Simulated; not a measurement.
**Single-point calculation of CH4S**

System: CH4S.
Method: RKS r2SCAN-D4/def2-TZVPPD.

The geometry comes from this level: PBE0-D4/def2-TZVP.

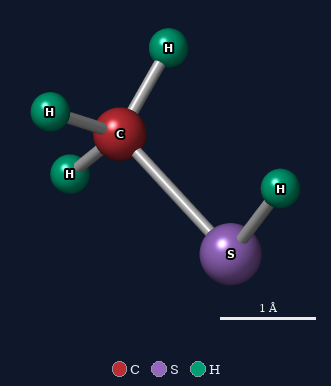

The structure (ball-and-stick view, seen at a tilt). Bond lengths as drawn: C–H 1.09 Å, C–S 1.81 Å and H–S 1.34 Å.

**Summary**

- outcome: converged
- total energy: −11936.9270 eV
- mean-field energy: −11936.9115 eV
- dispersion energy: −0.0155 eV
- SCF solution under orbital rotations: stable
- hardware: 4 threads of Intel Xeon @ 2.50GHz, 31 GiB of memory available, shared host
- wall time: 1.8 s (CPU time 5.6 s)
- peak memory: 0.48 GiB

**Input**
```yaml
crystal:
  periodic: [false, false, false]
  atoms:
    - {symbol: C, position_ang: [-0.515541, 0.463774, -0.986045]}
    - {symbol: S, position_ang: [0.053190, -1.247894, -0.890296]}
    - {symbol: H, position_ang: [-0.246373, 1.025045, -0.092165]}
    - {symbol: H, position_ang: [-1.602567, 0.419256, -1.053841]}
    - {symbol: H, position_ang: [-0.132711, 0.962973, -1.875298]}
    - {symbol: H, position_ang: [1.366524, -0.983079, -0.817022]}
basis:
  gaussian: {orbitals: "def2-TZVPPD.json"}
hamiltonian: {xc: r2scan, dispersion: d4}
```

Run as:
```bash
dft run in.yaml --threads 4 --pin off --events-out ev --progress --plain --max-ram 9574MiB
```

**Output**
```
Functional definition: r2SCAN
  name "r2SCAN"
  cite "Furness, Kaplan, Ning, Perdew & Sun, J. Phys. Chem. Lett. 11, 8208 (2020) doi:10.1021/acs.jpclett.0c02405"
  cite "Furness, Kaplan, Ning, Perdew & Sun, J. Phys. Chem. Lett. 11, 9248 (2020) doi:10.1021/acs.jpclett.0c03077"
  parent r2scan
  parameter k0 = 0.174
  parameter k1 = 0.065
  parameter a1 = 4.9479
  exchange = r2scan_x(k0 = k0, k1 = k1, a1 = a1)
  correlation = r2scan_c
728 factors; their error is unknown
mean field evaluation 1: about -11931.6536 eV, gradient 4.8e1 eV
mean field evaluation 2: about -11926.0758 eV, gradient 6.3e1 eV
mean field evaluation 4: about -11936.9273 eV, gradient 2.2e0 eV
mean field evaluation 8: about -11936.9370 eV, gradient 3.6e-2 eV
mean field evaluation 16: about -11936.9115 eV, gradient 1.9e-5 eV
mean field -11936.91147121 eV, -438.6734054379 hartree, gradient 1.9e-5 eV, S^2 0.000000; 0 other end points of the search recorded, 0 dependent functions left out
reference -11936.91148835 eV, -438.6734060675 hartree; 13, 13 occupied and 143, 143 virtual orbitals, 728 factors
Total energy: -11936.92697185 eV, -438.6739750757 hartree
```
